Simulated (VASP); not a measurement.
# TaS2 with AM05: from relaxation to properties, part 3 of 5

Wanted: the relaxed cell of TaS2 and its properties. The start is a computed cell from the Materials Project.

VASP 6.6.1; AM05; plane waves and PAW (Ta_pv, S).

Still holding for the runs below: This run has no spin polarisation. Its electron count is odd, so without a moment it is a metal by construction.

So far. Step 3 (Second relaxation): It ends with a largest force of 0.002 eV/Å and a pressure of 0.03 GPa. The volume moved by under 0.01 %: the run met its threshold at the first step. Step 4 (Single point with fields (AM05)): In this run the pressure is 0.03 GPa, small enough to go on. The relaxed cell has a = 3.295, c = 20.821 Å (conventional setting).

## (5) Band structure (AM05)

The mesh alone shows little of the dispersion and can miss band extrema, so KPOINTS_OPT adds a path through the symmetry points after the self-consistent cycle.

INCAR reads:

```
SYSTEM = TaS2
PREC = Accurate
ENCUT = 400
EDIFF = 1E-06
NELM = 100
ISMEAR = 0
SIGMA = 0.05
LREAL = .FALSE.
ALGO = Normal
GGA = AM
NBANDS = 24
LASPH = .TRUE.
LORBIT = 11
LWAVE = .FALSE.
LCHARG = .FALSE.
KPAR = 2
```

POSCAR reads:

```
TaS2
1.0
   -3.2947148188      0.0000000000      0.0000000000
    1.6473574094     -2.8533067313      0.0000000000
    1.6473574094      0.9511022438      6.9404629869
Ta S
1 2
Direct
    0.6664455594      0.8332227797      0.4996683391
    0.8502713844      0.4251356922      0.2754070766
    0.1492830562      0.5746415281      0.7239245844
```

KPOINTS reads:

```
Automatic mesh
0
Gamma
10 10 10
0 0 0
```

KPOINTS_OPT reads:

```
Line mode
16
Line-mode
Reciprocal
  0.00000000   0.00000000   0.00000000 GAMMA
  0.00000000  -0.50000000   0.00000000 L

  0.00000000  -0.50000000   0.00000000 L
 -0.35837229  -0.32081385   0.17918615 B1

 -0.32081385  -0.32081385  -0.17918615 B
  0.00000000   0.00000000  -0.50000000 Z

  0.00000000   0.00000000  -0.50000000 Z
  0.00000000   0.00000000   0.00000000 GAMMA

  0.00000000   0.00000000   0.00000000 GAMMA
 -0.33959307  -0.33959307   0.33959307 X

 -0.33959307  -0.32081385   0.00000000 Q
 -0.50000000   0.00000000   0.00000000 F

 -0.50000000   0.00000000   0.00000000 F
 -0.48122078   0.00000000  -0.17918615 P1

 -0.48122078   0.00000000  -0.17918615 P1
  0.00000000   0.00000000  -0.50000000 Z

  0.00000000  -0.50000000   0.00000000 L
  0.00000000  -0.48122078  -0.33959307 P
```

Potentials, in the order of the species: Ta_pv and S (PBE family, release 64).

Command:

```
> mpirun -np 2 vasp_std
```

The log of the run:

```text
[... set-up lines as in an earlier step ...]
 entering main loop
       N       E                     dE             d eps       ncg     rms          rms(c)
DAV:   1     0.137507021214E+03    0.13751E+03   -0.97379E+03  5568   0.703E+02
DAV:   2    -0.187257414927E+02   -0.15623E+03   -0.15073E+03  6768   0.218E+02
DAV:   3    -0.252402203585E+02   -0.65145E+01   -0.64668E+01  7328   0.439E+01
DAV:   4    -0.253212669839E+02   -0.81047E-01   -0.81030E-01  6680   0.536E+00
DAV:   5    -0.253228881517E+02   -0.16212E-02   -0.16211E-02  7632   0.746E-01    0.202E+01
DAV:   6    -0.240673036562E+02    0.12556E+01   -0.38834E+00  6672   0.101E+01    0.987E+00
DAV:   7    -0.239394652450E+02    0.12784E+00   -0.46846E-01  5960   0.368E+00    0.395E+00
DAV:   8    -0.239295577724E+02    0.99075E-02   -0.14428E-01  7360   0.183E+00    0.998E-01
DAV:   9    -0.239263142697E+02    0.32435E-02   -0.93963E-03  6424   0.568E-01    0.314E-01
DAV:  10    -0.239265991973E+02   -0.28493E-03   -0.25103E-03  7032   0.230E-01    0.101E-01
DAV:  11    -0.239266701080E+02   -0.70911E-04   -0.13134E-04  6616   0.571E-02    0.427E-02
DAV:  12    -0.239267703884E+02   -0.10028E-03   -0.93754E-05  6216   0.458E-02    0.130E-02
DAV:  13    -0.239267747764E+02   -0.43879E-05   -0.95064E-06  7160   0.173E-02    0.618E-03
DAV:  14    -0.239267780663E+02   -0.32899E-05   -0.48111E-06  6216   0.967E-03    0.374E-03
DAV:  15    -0.239267781241E+02   -0.57820E-07   -0.16509E-07  5496   0.246E-03
   1 F= -.23926778E+02 E0= -.23924652E+02  d E =-.425211E-02
 Start KPOINTS_OPT (optional k-point list driver)
k-point batch [1-116\144]
       N       E                     dE             ncg
DAV:   1    -0.692670787079E+04   -0.67252E+05     5584
DAV:   2    -0.243898551489E+05   -0.17463E+05     6856
DAV:   3    -0.250795854976E+05   -0.68973E+03     7224
DAV:   4    -0.250883841850E+05   -0.87987E+01     6976
DAV:   5    -0.250885625373E+05   -0.17835E+00     7360
DAV:   6    -0.250885680912E+05   -0.55539E-02     7112
DAV:   7    -0.250885682881E+05   -0.19688E-03     7376
DAV:   8    -0.250885682955E+05   -0.74760E-05     5320
DAV:   9    -0.250885682964E+05   -0.87126E-06     5368
k-point batch [117-144\144]
       N       E                     dE             ncg
DAV:   1     0.423400506288E+05   -0.16957E+05     1360
DAV:   2     0.381314310936E+05   -0.42086E+04     1616
DAV:   3     0.379634519347E+05   -0.16798E+03     1752
DAV:   4     0.379612975431E+05   -0.21544E+01     1760
DAV:   5     0.379612545351E+05   -0.43008E-01     1728
DAV:   6     0.379612531127E+05   -0.14224E-02     1784
DAV:   7     0.379612530659E+05   -0.46787E-04     1728
DAV:   8     0.379612530642E+05   -0.17619E-05     1320
DAV:   9     0.379612530639E+05   -0.22048E-06     1320
```

The job ended after 42 s (2 MPI ranks of Intel Xeon 6975P-C (Granite Rapids), shared host; peak memory 0.59 GiB).

Parts of OUTCAR (step 5):

```text
   k-points           NKPTS =    116   k-points in BZ     NKDIM =    116   number of bands    NBANDS=     24

   NELECT =      23.0000    total number of electrons

 E-fermi :   3.4068

 k-point     1 :       0.0000    0.0000    0.0000
  band No.  band energies     occupation
    ...
      7       1.0125      2.00000
      8       1.0125      2.00000
      9       2.1897      2.00000
     10       2.1897      2.00000
     11       2.3751      2.00000
     12       4.1511      0.00000
     13       6.7922      0.00000
     14       6.7922      0.00000
     15       6.9267      0.00000
     16       6.9267      0.00000
    ...

  Total        0.0059675      0.0059675      0.0263933      0.0000000      0.0000000      0.0000000
  in kB        0.1465371      0.1465371      0.6481118      0.0000000      0.0000000      0.0000000
  external PRESSURE =       0.3137287 kB  Pullay stress =       0.0000000 kB

 POSITION                                       TOTAL-FORCE (eV/Angst)
 -----------------------------------------------------------------------------------
     -0.00000     -1.90220      3.46793        -0.000000      0.000000      0.002463
     -1.64736     -0.95110      1.91145         0.000000     -0.000000     -0.000798
      1.64736     -0.95110      5.02437         0.000000     -0.000000     -0.001665
 -----------------------------------------------------------------------------------
    total drift:                               -0.000001     -0.000000      0.000114

  FREE ENERGIE OF THE ION-ELECTRON SYSTEM (eV)
  ---------------------------------------------------
  free  energy   TOTEN  =       -23.9267781241 eV

  energy  without entropy=      -23.9225260123  energy(sigma->0) =      -23.92465207

[... 9 parts as in an earlier step ...]

[... 7 further parts left out ...]
```

Spin-orbit coupling is off here; with elements this heavy it splits and shifts levels by tenths of an eV or more. The cell is typed on its shortest vectors, so the axes of tensors and the coordinates of k-points follow the printed cell and not the standard setting.

Numbers from this step:

```
bands    : 24
pressure : 0.03137 GPa
```

Electronic bands along the path, in eV, zero at the Fermi level; # counts the bands kept:

```
    point     #3     #4     #5     #6     #7    #8    #9   #10
        Γ  -2.39  -1.22  -1.22  -1.03   0.74  3.39  3.39  3.52
        L  -3.91  -2.90  -1.45  -1.13  -0.30  3.82  4.16  4.67
       B1  -3.92  -3.48  -2.75  -1.76   0.72  2.53  4.30  4.96
jump to B  -3.92  -3.48  -2.75  -1.76   0.72  2.53  4.30  4.96
        Z  -2.40  -1.98  -1.21  -1.21   1.35  3.40  3.40  3.49
        Γ  -2.39  -1.22  -1.22  -1.03   0.74  3.39  3.39  3.52
        X  -3.95  -3.48  -2.73  -1.77   0.74  2.51  4.30  4.95
jump to Q  -3.95  -3.48  -2.73  -1.77   0.74  2.51  4.30  4.95
        F  -3.80  -2.88  -1.65  -1.17  -0.25  3.81  4.20  4.46
       P1  -3.82  -2.88  -1.61  -1.16  -0.27  3.80  4.20  4.49
        Z  -2.40  -1.98  -1.21  -1.21   1.35  3.40  3.40  3.49
jump to L  -3.91  -2.90  -1.45  -1.13  -0.30  3.82  4.16  4.67
        P  -3.82  -2.88  -1.61  -1.16  -0.27  3.80  4.20  4.49
```

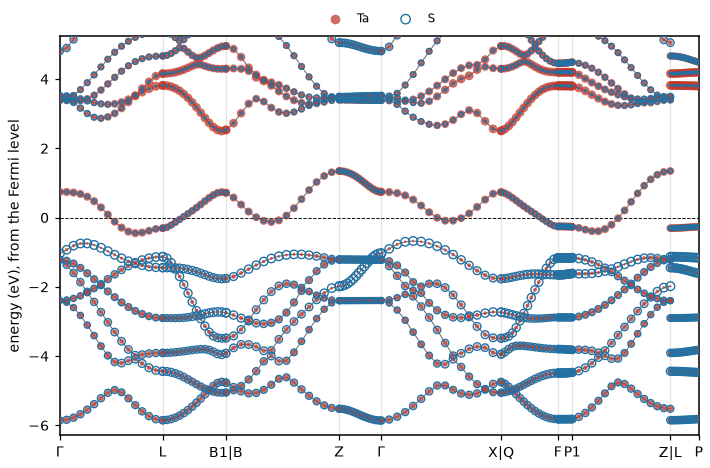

Electronic bands along the path; dots are coloured as in the legend, and their area grows with the weight.

There is no gap at this level.

## (6) Total and projected DOS (AM05)

A density of states needs more k-points than a total energy; ISMEAR = -5 takes tetrahedra, and LORBIT projects the states on the PAW spheres. The mesh is finer than in the run before.

Changes to INCAR since step 5:

```diff
@@ -5,3 +5,3 @@
 NELM = 100
-ISMEAR = 0
+ISMEAR = -5
 SIGMA = 0.05
@@ -16 +16,2 @@
 KPAR = 2
+NEDOS = 2001
```

POSCAR is that of step 5.

KPOINTS reads:

```
Automatic mesh
0
Gamma
14 14 14
0 0 0
```

Command:

```
> mpirun -np 2 vasp_std
```

The log of the run:

```text
[... set-up lines as in an earlier step ...]
 entering main loop
       N       E                     dE             d eps       ncg     rms          rms(c)
DAV:   1     0.135789032142E+03    0.13579E+03   -0.97392E+03 13864   0.703E+02
DAV:   2    -0.188102989969E+02   -0.15460E+03   -0.14930E+03 16824   0.217E+02
DAV:   3    -0.252403762324E+02   -0.64301E+01   -0.63937E+01 18200   0.436E+01
DAV:   4    -0.253204507594E+02   -0.80075E-01   -0.80056E-01 16576   0.532E+00
DAV:   5    -0.253220746567E+02   -0.16239E-02   -0.16238E-02 19024   0.745E-01    0.202E+01
DAV:   6    -0.240684710967E+02    0.12536E+01   -0.38784E+00 16480   0.100E+01    0.987E+00
DAV:   7    -0.239413880693E+02    0.12708E+00   -0.47004E-01 14856   0.368E+00    0.395E+00
DAV:   8    -0.239314236962E+02    0.99644E-02   -0.14469E-01 18240   0.183E+00    0.998E-01
DAV:   9    -0.239281605681E+02    0.32631E-02   -0.92390E-03 15872   0.564E-01    0.312E-01
DAV:  10    -0.239284236222E+02   -0.26305E-03   -0.25084E-03 17424   0.230E-01    0.990E-02
DAV:  11    -0.239285009020E+02   -0.77280E-04   -0.12365E-04 16544   0.558E-02    0.424E-02
DAV:  12    -0.239286003163E+02   -0.99414E-04   -0.96930E-05 15248   0.468E-02    0.124E-02
DAV:  13    -0.239286064338E+02   -0.61175E-05   -0.89669E-06 18120   0.170E-02    0.600E-03
DAV:  14    -0.239286094332E+02   -0.29994E-05   -0.48400E-06 15352   0.971E-03    0.367E-03
DAV:  15    -0.239286096817E+02   -0.24850E-06   -0.15521E-07 13632   0.240E-03
   1 F= -.23928610E+02 E0= -.23928610E+02  d E =0.000000E+00
 -----------------------------------------------------------------------------
|                                                                             |
|           W    W    AA    RRRRR   N    N  II  N    N   GGGG   !!!           |
|           W    W   A  A   R    R  NN   N  II  NN   N  G    G  !!!           |
|           W    W  A    A  R    R  N N  N  II  N N  N  G       !!!           |
|           W WW W  AAAAAA  RRRRR   N  N N  II  N  N N  G  GGG   !            |
|           WW  WW  A    A  R   R   N   NN  II  N   NN  G    G                |
|           W    W  A    A  R    R  N    N  II  N    N   GGGG   !!!           |
|                                                                             |
|     Tetrahedron method does not include variations of the Fermi             |
|     occupations, so forces and stress will be inaccurate. We suggest        |
|     using a different smearing scheme ISMEAR = 1 or 2 for metals in         |
|     relaxations.                                                            |
|                                                                             |
 -----------------------------------------------------------------------------
```

The job ended after 61 s (2 MPI ranks; peak memory 0.76 GiB).

From OUTCAR (step 6):

```text
   k-points           NKPTS =    288   k-points in BZ     NKDIM =    288   number of bands    NBANDS=     24

   NELECT =      23.0000    total number of electrons

 E-fermi :   3.4123

 k-point     1 :       0.0000    0.0000    0.0000
  band No.  band energies     occupation
    ...
      7       1.0164      2.00000
      8       1.0164      2.00000
      9       2.1916      2.00000
     10       2.1916      2.00000
     11       2.3746      2.00000
     12       4.1526      0.00000
     13       6.7946      0.00000
     14       6.7946      0.00000
     15       6.9296      0.00000
     16       6.9296      0.00000
    ...

  Total        0.0006933      0.0006933     -0.0213386      0.0000000     -0.0000000      0.0000000
  in kB        0.0170235      0.0170235     -0.5239895      0.0000000     -0.0000000      0.0000000
  external PRESSURE =      -0.1633142 kB  Pullay stress =       0.0000000 kB

 POSITION                                       TOTAL-FORCE (eV/Angst)
 -----------------------------------------------------------------------------------
     -0.00000     -1.90220      3.46793        -0.000000      0.000000      0.002650
     -1.64736     -0.95110      1.91145         0.000000      0.000000      0.014510
      1.64736     -0.95110      5.02437        -0.000000     -0.000000     -0.017160
 -----------------------------------------------------------------------------------
    total drift:                               -0.000001     -0.000000      0.000114

  FREE ENERGIE OF THE ION-ELECTRON SYSTEM (eV)
  ---------------------------------------------------
  free  energy   TOTEN  =       -23.9286096817 eV

  energy  without entropy=      -23.9286096817  energy(sigma->0) =      -23.92860968

[... 6 parts as in an earlier step ...]

[... 10 further parts left out ...]
```

With tetrahedra the forces and stress of a metal are not exact derivatives of the energy.

This step gave:

- irreducible k-points: 288
- Fermi energy: 3.412 eV
- pressure: -0.01633 GPa
- DOS at the Fermi level: 2.424 states/eV/cell

The density of states has structure finer than the step of the table below, so its rows give means over 2 eV, whole bins alone (the curve runs from -12.0 to 7.91 eV). Peaks (eV: height): total -11.9: 6.24, -3.8: 6.91, -2.9: 7.23, 3.3: 6.69; S p -3.8: 2.34, -2.9: 2.82, -1.5: 2.21, 3.3: 1.22; Ta d -0.1: 1.75, 3.3: 3.30, 4.1: 2.17, 5.3: 1.70; Ta p -4.1: 0.0882, -3.8: 0.181, -2.8: 0.135, -1.5: 0.115; S s -11.9: 4.11.

States under -12.0 eV and over 7.9 eV are left out. Density of states against energy, zero at the Fermi level; means over each step; values in states/eV/cell:

```
energy (eV)  total     S p    Ta d     Ta p      S s     Ta s
         -8      0       0       0        0        0        0
         -6  0.775   0.228  0.0853   0.0104   0.0166   0.0558
         -4   2.12   0.713   0.315   0.0450   0.0625   0.0496
         -2   2.98    1.28   0.479   0.0712   0.0197  0.00695
          0   1.11   0.206   0.464   0.0188  0.00688  0.00506
          2  0.244  0.0317   0.121  0.00116  0.00234  0.00308
          4   3.07   0.405    1.65   0.0152   0.0462   0.0175
          6   1.27   0.191   0.378   0.0113   0.0457   0.0927
```

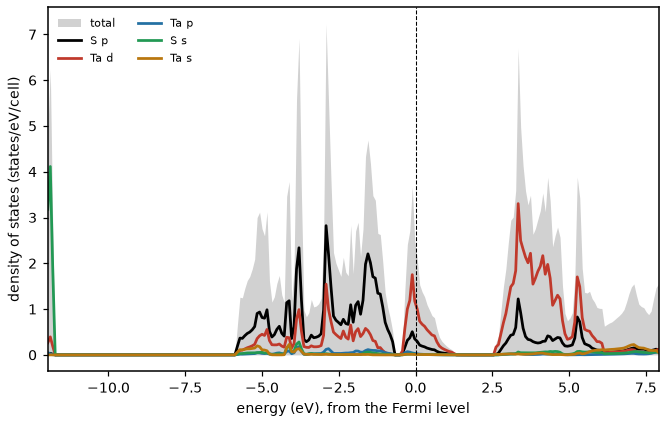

Density of states against energy.

The finer mesh and the other smearing move the Fermi level by +0.01 eV from the 10×10×10 run, a small shift, which tests the Fermi level alone. Of the states within 0.3 eV of the Fermi level, the largest shares in the PAW spheres are Ta d 46 % and S p 14 %. The rest lies in smaller channels or between the spheres.

(Continued in part 4 of 5.)

[Lines on the potential files, build, host, timing and source positions are cut from VASP's logs without a mark.]

[Logs are printed without paths, hosts, clocks, repeated set-up lines and the standing remarks that a program may print on its own settings, such as how far it seeks lower states.]

[Hosts, paths, dates, database ids (printed as entryN), source tags and the programs' standing remarks are cut or masked in the printed files.]

[A measured line is paired with the nearest computed mode of its activity, which favours agreement.]

[In band tables of VASP the shares of atoms and orbitals are scaled to a sum of 1 inside the atoms' spheres.]
